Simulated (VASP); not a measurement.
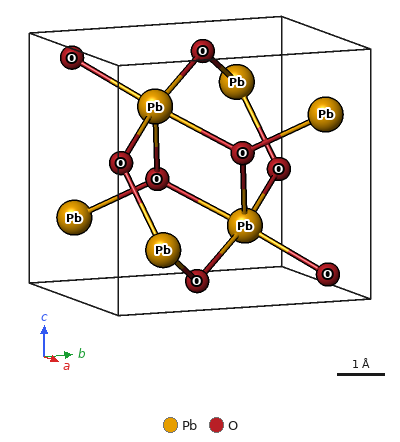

*The structure (ball-and-stick view of the cell of the calculation, seen slightly off an axis). An atom can appear more than once, as a periodic image.*

Near neighbours in the periodic cell (some may lie outside the picture): Pb has 6 O at 2.17 Å; O has 3 Pb at 2.17 Å.

**Run report: PbO2, efg calculation (part 1 of 2)**

System: PbO2 (Pbcn, 12 atoms in the cell).
Method: Kohn-Sham DFT of a periodic cell, PBE, VASP PAW PBE potentials, recommended, no spin polarisation (VASP 6.6.1).

The structure derives from an entry of the Crystallography Open Database.

INCAR:
```
SYSTEM = PbO2
PREC = Accurate
ENCUT = 520
EDIFF = 1E-8
ISMEAR = -1
SIGMA = 0.02
LREAL = .False.
LASPH = .True.
NELM = 100
ALGO = Fast
ISIF = 2
LWAVE = .False.
LCHARG = .False.
GGA = PE
LEFG = .True.
NBANDS = 64
```

KPOINTS:
```
Automatic mesh
0
Gamma
  5 4 4
  0 0 0
```

POSCAR:
```
PbO2
1.0
    4.9470000000      0.0000000000      0.0000000000
    0.0000000000      5.9510000000      0.0000000000
    0.0000000000      0.0000000000      5.4970000000
Pb O
4 8
Direct
    0.0000000000      0.1780000000      0.2500000000
    0.5000000000      0.3220000000      0.7500000000
    0.0000000000      0.8220000000      0.7500000000
    0.5000000000      0.6780000000      0.2500000000
    0.2760000000      0.4100000000      0.4250000000
    0.2240000000      0.0900000000      0.9250000000
    0.7760000000      0.0900000000      0.5750000000
    0.7240000000      0.4100000000      0.0750000000
    0.7240000000      0.5900000000      0.5750000000
    0.7760000000      0.9100000000      0.0750000000
    0.2240000000      0.9100000000      0.4250000000
    0.2760000000      0.5900000000      0.9250000000
```

Run on 1 thread of Intel Xeon @ 2.50GHz (Skylake/Cascade Lake), 176 GiB of memory available, shared host.

Launched with:
```bash
cat potpaw_PBE.64/Pb_d/POTCAR potpaw_PBE.64/O/POTCAR > POTCAR
mpirun -np 1 vasp_std > vasp.out
```

OSZICAR:
```
N       E                     dE             d eps       ncg     rms          rms(c)
DAV:   1     0.160536078864E+04    0.16054E+04   -0.50115E+04  3464   0.203E+03
DAV:   2     0.226098544181E+03   -0.13793E+04   -0.13194E+04  3648   0.601E+02
DAV:   3    -0.525591872294E+02   -0.27866E+03   -0.27024E+03  4016   0.277E+02
DAV:   4    -0.742408237613E+02   -0.21682E+02   -0.21433E+02  4680   0.812E+01
DAV:   5    -0.747272162163E+02   -0.48639E+00   -0.48555E+00  4344   0.130E+01    0.200E+01
RMM:   6    -0.629696212476E+02    0.11758E+02   -0.42281E+01  4685   0.259E+01    0.580E+00
RMM:   7    -0.631433964275E+02   -0.17378E+00   -0.47840E+00  4615   0.111E+01    0.384E+00
RMM:   8    -0.631112994046E+02    0.32097E-01   -0.89787E-01  4575   0.489E+00    0.861E-01
RMM:   9    -0.631086469041E+02    0.26525E-02   -0.19038E-01  5534   0.224E+00    0.331E-01
RMM:  10    -0.631141469886E+02   -0.55001E-02   -0.76819E-02  4694   0.106E+00    0.392E-01
RMM:  11    -0.631113758641E+02    0.27711E-02   -0.10678E-02  4780   0.572E-01    0.120E-01
RMM:  12    -0.631113806035E+02   -0.47394E-05   -0.49177E-03  4727   0.336E-01    0.163E-02
RMM:  13    -0.631114667813E+02   -0.86178E-04   -0.10329E-03  5755   0.144E-01    0.358E-02
RMM:  14    -0.631114572397E+02    0.95416E-05   -0.17383E-04  5109   0.546E-02    0.113E-02
RMM:  15    -0.631114610061E+02   -0.37664E-05   -0.56561E-05  5031   0.328E-02    0.190E-03
RMM:  16    -0.631114619345E+02   -0.92842E-06   -0.93931E-06  5364   0.130E-02    0.593E-04
RMM:  17    -0.631114624309E+02   -0.49637E-06   -0.21699E-06  5180   0.475E-03    0.108E-03
RMM:  18    -0.631114624691E+02   -0.38166E-07   -0.31838E-07  4327   0.230E-03    0.106E-04
RMM:  19    -0.631114624870E+02   -0.17890E-07   -0.90859E-08  3730   0.121E-03    0.206E-04
RMM:  20    -0.631114624989E+02   -0.11969E-07   -0.16550E-08  2799   0.723E-04    0.439E-05
RMM:  21    -0.631114625112E+02   -0.12213E-07   -0.67107E-09  2541   0.534E-04    0.224E-05
RMM:  22    -0.631114625070E+02    0.41055E-08   -0.45190E-09  2462   0.472E-04
   1 F= -.63111463E+02 E0= -.63110515E+02  d E =-.189419E-02
```

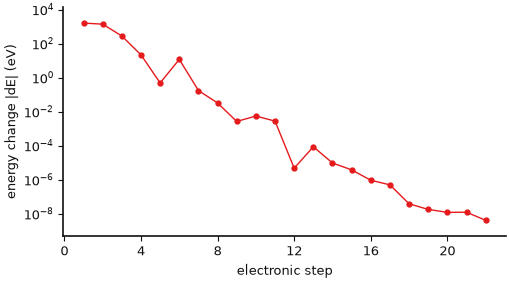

*Convergence of the self-consistent field: energy change |dE| against the electronic step.*

It takes 22 electronic steps. The density is held fixed in the first few steps, and dE rises again when its update begins.

Parts of OUTCAR:
```
SYSTEM = PbO2
   PREC = Accurate
   ENCUT = 520
   EDIFF = 1E-8
   ISMEAR = -1
   LREAL = .False.
   LASPH = .True.
   NELM = 100
   ISIF = 2
   GGA = PE

 ion  position               nearest neighbor table
   1  0.000  0.178  0.250-   6 2.17   7 2.17   5 2.17   8 2.17  10 2.17  11 2.17   3 3.47   3 3.47
                             2 3.80   2 3.80   2 3.80   2 3.80   4 3.87   4 3.87   4 3.87   4 3.87
   2  0.500  0.322  0.750-   5 2.17   8 2.17   7 2.17   6 2.17   9 2.17  12 2.17   4 3.47   4 3.47
                             1 3.80   1 3.80   1 3.80   1 3.80   3 3.87   3 3.87   3 3.87   3 3.87
   3  0.000  0.822  0.750-  10 2.17  11 2.17   9 2.17  12 2.17   6 2.17   7 2.17   1 3.47   1 3.47
                             4 3.80   4 3.80   4 3.80   4 3.80   2 3.87   2 3.87   2 3.87   2 3.87
   4  0.500  0.678  0.250-   9 2.17  12 2.17  11 2.17  10 2.17   5 2.17   8 2.17   2 3.47   2 3.47
                             3 3.80   3 3.80   3 3.80   3 3.80   1 3.87   1 3.87   1 3.87   1 3.87
   5  0.276  0.410  0.425-   2 2.17   1 2.17   4 2.17
   6  0.224  0.090  0.925-   1 2.17   2 2.17   3 2.17
   7  0.776  0.090  0.575-   1 2.17   2 2.17   3 2.17
   8  0.724  0.410  0.075-   2 2.17   1 2.17   4 2.17
   9  0.724  0.590  0.575-   4 2.17   3 2.17   2 2.17
  10  0.776  0.910  0.075-   3 2.17   4 2.17   1 2.17
  11  0.224  0.910  0.425-   3 2.17   4 2.17   1 2.17
  12  0.276  0.590  0.925-   4 2.17   3 2.17   2 2.17

  LATTYP: Found a simple orthorhombic cell.
 ALAT       =     4.9470000000
 B/A-ratio  =     1.1111784920
 C/A-ratio  =     1.2029512836

  Lattice vectors:

 A1 = (  -4.9470000000,   0.0000000000,   0.0000000000)
 A2 = (   0.0000000000,   0.0000000000,   5.4970000000)
 A3 = (   0.0000000000,   5.9510000000,   0.0000000000)

Analysis of symmetry for initial positions (statically):
=====================================================================
 Subroutine PRICEL returns:
 Original cell was already a primitive cell.

 Routine SETGRP: Setting up the symmetry group for a
 simple orthorhombic supercell.

 Subroutine GETGRP returns: Found  8 space group operations
 (whereof  2 operations were pure point group operations)
 out of a pool of  8 trial point group operations.

The static configuration has the point symmetry S_2 .
 The point group associated with its full space group is D_2h.

Analysis of symmetry for dynamics (positions and initial velocities):
=====================================================================
 Subroutine PRICEL returns:
 Original cell was already a primitive cell.

 Routine SETGRP: Setting up the symmetry group for a
 simple orthorhombic supercell.

 Subroutine GETGRP returns: Found  8 space group operations
 (whereof  2 operations were pure point group operations)
 out of a pool of  8 trial point group operations.

The dynamic configuration has the point symmetry S_2 .
 The point group associated with its full space group is D_2h.

 Subroutine INISYM returns: Found  8 space group operations
 (whereof  2 operations are pure point group operations),
 and found     1 'primitive' translations

----------------------------------------------------------------------------------------

                                     Primitive cell

  volume of cell :     161.8295

  direct lattice vectors                    reciprocal lattice vectors
     4.947000000  0.000000000  0.000000000     0.202142713  0.000000000  0.000000000
     0.000000000  5.951000000  0.000000000     0.000000000  0.168038985  0.000000000
     0.000000000  0.000000000  5.497000000     0.000000000  0.000000000  0.181917409

  length of vectors
     4.947000000  5.951000000  5.497000000     0.202142713  0.168038985  0.181917409

  position of ions in fractional coordinates (direct lattice)
     0.000000000  0.178000000  0.250000000
     0.500000000  0.322000000  0.750000000
     0.000000000  0.822000000  0.750000000
     0.500000000  0.678000000  0.250000000
     0.276000000  0.410000000  0.425000000
     0.224000000  0.090000000  0.925000000
     0.776000000  0.090000000  0.575000000
     0.724000000  0.410000000  0.075000000
     0.724000000  0.590000000  0.575000000
     0.776000000  0.910000000  0.075000000
     0.224000000  0.910000000  0.425000000
     0.276000000  0.590000000  0.925000000

  ion indices of the primitive-cell ions
   primitive index   ion index
                 1           1
                 2           2
                 3           3
                 4           4
                 5           5
                 6           6
                 7           7
                 8           8
                 9           9
                10          10
                11          11
                12          12

----------------------------------------------------------------------------------------

 KPOINTS: Automatic mesh

Automatic generation of k-mesh.
 Grid dimensions read from file:
 generate k-points for:    5    4    4

 Generating k-lattice:

  Cartesian coordinates                     Fractional coordinates (reciprocal lattice)
     0.040428543  0.000000000  0.000000000     0.200000000  0.000000000  0.000000000
     0.000000000  0.042009746  0.000000000     0.000000000  0.250000000  0.000000000
     0.000000000  0.000000000  0.045479352     0.000000000  0.000000000  0.250000000

  Length of vectors
     0.040428543  0.042009746  0.045479352

  Shift w.r.t. Gamma in fractional coordinates (k-lattice)
     0.000000000  0.000000000  0.000000000

 Subroutine IBZKPT returns following result:
 ===========================================

 Found     27 irreducible k-points:

 Following reciprocal coordinates:
            Coordinates               Weight
  0.000000  0.000000  0.000000      1.000000
  0.200000  0.000000  0.000000      2.000000
  0.400000  0.000000  0.000000      2.000000
  0.000000  0.250000  0.000000      2.000000
  0.200000  0.250000  0.000000      4.000000
  0.400000  0.250000  0.000000      4.000000
  0.000000  0.500000  0.000000      1.000000
  0.200000  0.500000  0.000000      2.000000
  0.400000  0.500000  0.000000      2.000000
  0.000000  0.000000  0.250000      2.000000
  0.200000  0.000000  0.250000      4.000000
  0.400000  0.000000  0.250000      4.000000
  0.000000  0.250000  0.250000      4.000000
  0.200000  0.250000  0.250000      8.000000
  0.400000  0.250000  0.250000      8.000000
  0.000000  0.500000  0.250000      2.000000
  0.200000  0.500000  0.250000      4.000000
  0.400000  0.500000  0.250000      4.000000
  0.000000  0.000000  0.500000      1.000000
  0.200000  0.000000  0.500000      2.000000
  0.400000  0.000000  0.500000      2.000000
  0.000000  0.250000  0.500000      2.000000
  0.200000  0.250000  0.500000      4.000000
  0.400000  0.250000  0.500000      4.000000
 [... further k-points ...]
   k-points           NKPTS =     27   k-points in BZ     NKDIM =     27   number of bands    NBANDS=     64
   number of dos      NEDOS =    301   number of ions     NIONS =     12
   total plane-waves  NPLWV =  80640
   dimension x,y,z NGX =    40 NGY =   48 NGZ =   42
   dimension x,y,z NGXF=    80 NGYF=   96 NGZF=   84
   ions per type =               4   8
   NGX,Y,Z   is equivalent  to a cutoff of  13.44, 13.41, 12.70 a.u.
   NGXF,Y,Z  is equivalent  to a cutoff of  26.88, 26.82, 25.40 a.u.
 SYSTEM =  PbO2
   PREC   = accura    normal or accurate (medium, high low for compatibility)
   ISTART =      0    job   : 0-new  1-cont  2-samecut
   ICHARG =      2    charge: 1-file 2-atom 10-const
   ISPIN  =      1    spin polarized calculation?
   LNONCOLLINEAR =      F non collinear calculations
   LSORBIT =      F    spin-orbit coupling
   LASPH  =      T    aspherical Exc in radial PAW
   ENCUT  =  520.0 eV  38.22 Ry    6.18 a.u.   9.20 11.06 10.22*2*pi/ulx,y,z
   NELM   =    100;   NELMIN=  2; NELMDL= -5     # of ELM steps
   EDIFF  = 0.1E-07   stopping-criterion for ELM
   LREAL  =      F    real-space projection
   EDIFFG = 0.1E-06   stopping-criterion for IOM
   NSW    =      0    number of steps for IOM
   IBRION =     -1    ionic relax: 0-MD 1-quasi-New 2-CG
   NFREE  =      0    steps in history (QN), initial steepest desc. (CG)
   ISIF   =      2    stress and relaxation
   ISYM   =      2    0-nonsym 1-usesym 2-fastsym
   POTIM  = 0.5000    time-step for ionic-motion
   TEBEG  =    0.0;   TEEND  =   0.0 temperature during run
   PSTRESS=    0.0 pullay stress
   NELECT =     104.0000    total number of electrons
   NUPDOWN=      -1.0000    fix difference up-down
   EMIN   =  10.00;   EMAX   =-10.00  energy-range for DOS
   EFERMI =   0.00;   METHOD = LEGACY
   ISMEAR =    -1;   SIGMA  =   0.02  broadening in eV -4-tet -1-fermi 0-gaus
   EFERMI_NEDOS =   21; number of points for ismear=-14 and -15
   IALGO  =     68    algorithm
   IMIX   =      4    mixing-type and parameters
     AMIX     =   0.40;   BMIX     =  1.00
     AMIX_MAG =   1.60;   BMIX_MAG =  1.00
  volume/ion in A,a.u.               =      13.49        91.01
  Fermi-wavevector in a.u.,A,eV,Ry     =   1.412755  2.669719 27.155537  1.995876
  Thomas-Fermi vector in A             =   2.534471
   LORBIT       =      0    0 simple, 1 ext, 2 COOP (PROOUT), +10 PAW based schemes
   GGA     = PE    functional components
   LHFCALC =     F    Hartree Fock is set to
   AEXX    =    0.0000 exact exchange contribution
   IVDW    =     0    specifies the selected vdW correction
   LEPSILON=     F    determine dielectric tensor
   LRPA    =     F    only Hartree local field effects (RPA)
 non-spin polarized calculation
 RMM-DIIS sequential band-by-band and
  energy-cutoff  :      520.00
  volume of cell :      161.83
 maximum number of plane-waves:      4374
 NGX is ok and might be reduce to    40
   NGX = 19   NGY = 23   NGZ = 21

 number of electron     103.9999968 magnetization

 Free energy of the ion-electron system (eV)
  ---------------------------------------------------
  ext. energy  EPLUGINS =         0.00000000
  ---------------------------------------------------
  free energy    TOTEN  =       -63.11146251 eV

  energy without entropy =      -63.10956832  energy(sigma->0) =      -63.11051541

 E-fermi :   4.6642     XC(G=0): -10.9140     alpha+bet :-12.8830

 val. band max:        4.6612831387   @ k =   0.0000   0.0000   0.0000
 cond. band min:       5.2503992899   @ k =   0.2000   0.0000   0.0000
 fundamental gap:      0.5891161512
 Fermi energy:         4.6641991708

 k-point     1 :       0.0000    0.0000    0.0000
  band No.  band energies     occupation
      1     -13.6366      2.00000
      2     -13.2438      2.00000
      3     -13.1956      2.00000
      4     -12.9726      2.00000
      5     -12.8380      2.00000
      6     -12.3257      2.00000
      7     -12.3059      2.00000
      8     -11.9039      2.00000
      9     -10.6081      2.00000
     10     -10.4932      2.00000
     11     -10.4720      2.00000
     12     -10.4703      2.00000
     13     -10.4328      2.00000
     14     -10.3580      2.00000
     15     -10.2879      2.00000
     16     -10.2253      2.00000
     17     -10.2067      2.00000
     18     -10.1880      2.00000
     19     -10.1727      2.00000
     20     -10.1558      2.00000
     21     -10.1489      2.00000
     22     -10.0937      2.00000
     23     -10.0841      2.00000
     24      -9.8989      2.00000
     25      -9.7015      2.00000
     26      -8.3945      2.00000
     27      -8.3381      2.00000
     28      -8.1941      2.00000
     29      -3.1875      2.00000
     30      -2.8328      2.00000
     31      -2.5196      2.00000
     32       0.2834      2.00000
     33       0.5769      2.00000
     34       0.7382      2.00000
     35       0.9534      2.00000
     36       1.9383      2.00000
     37       2.0171      2.00000
     38       2.4442      2.00000
     39       2.7537      2.00000
     40       2.9221      2.00000
     41       2.9253      2.00000
     42       3.1500      2.00000
     43       3.3910      2.00000
     44       3.5661      2.00000
     45       3.7461      2.00000
     46       3.9359      2.00000
     47       4.1298      2.00000
     48       4.1709      2.00000
     49       4.3747      2.00000
     50       4.4748      1.99985
     51       4.4772      1.99983
     52       4.4821      1.99978
     53       4.6613      1.07277
     54       8.7280      0.00000
     55       8.8426      0.00000
     56       8.8494      0.00000
     57      10.9968      0.00000
     58      12.0543      0.00000
     59      12.4828      0.00000
     60      13.6565      0.00000
     61      14.1860      0.00000
     62      14.5431      0.00000
     63      14.6404      0.00000
     64      15.2620      0.00000

 k-point     2 :       0.2000    0.0000    0.0000
  band No.  band energies     occupation
      1     -13.5420      2.00000
      2     -13.2126      2.00000
      3     -13.1020      2.00000
      4     -12.9232      2.00000
      5     -12.9022      2.00000
      6     -12.5389      2.00000
      7     -12.3454      2.00000
      8     -12.0649      2.00000
      9     -10.5021      2.00000
     10     -10.4946      2.00000
     11     -10.4720      2.00000
     12     -10.4611      2.00000
     13     -10.3975      2.00000
     14     -10.3426      2.00000
     15     -10.3148      2.00000
     16     -10.2408      2.00000
     17     -10.2092      2.00000
     18     -10.1844      2.00000
     19     -10.1764      2.00000
     20     -10.1571      2.00000
     21     -10.1568      2.00000
     22     -10.1159      2.00000
     23     -10.0834      2.00000
     24      -9.7223      2.00000
     25      -9.4050      2.00000
     26      -8.6796      2.00000
     27      -8.5213      2.00000
     28      -8.1248      2.00000
     29      -2.8840      2.00000
     30      -2.8253      2.00000
     31      -2.7421      2.00000
     32       0.1916      2.00000
     33       0.5772      2.00000
     34       0.6676      2.00000
     35       1.4027      2.00000
     36       1.7667      2.00000
     37       1.8035      2.00000
     38       2.1027      2.00000
     39       2.1304      2.00000
     40       2.4990      2.00000
     41       3.0994      2.00000
     42       3.6508      2.00000
     43       3.6962      2.00000
     44       3.6970      2.00000
     45       3.9252      2.00000
     46       4.0704      2.00000
     47       4.0827      2.00000
     48       4.1302      2.00000
     49       4.3240      2.00000
     50       4.4376      1.99998
     51       4.5334      1.99712
     52       4.5836      1.96504
     53       5.2504      0.00000
     54       8.3727      0.00000
     55       8.5477      0.00000
```

Cost: the VASP run behind this (12 atoms in its input) needed 9.9 min of wall time on one MPI rank of Intel Xeon Platinum 8259CL (Skylake/Cascade Lake). The machine was shared, so the time is rough.
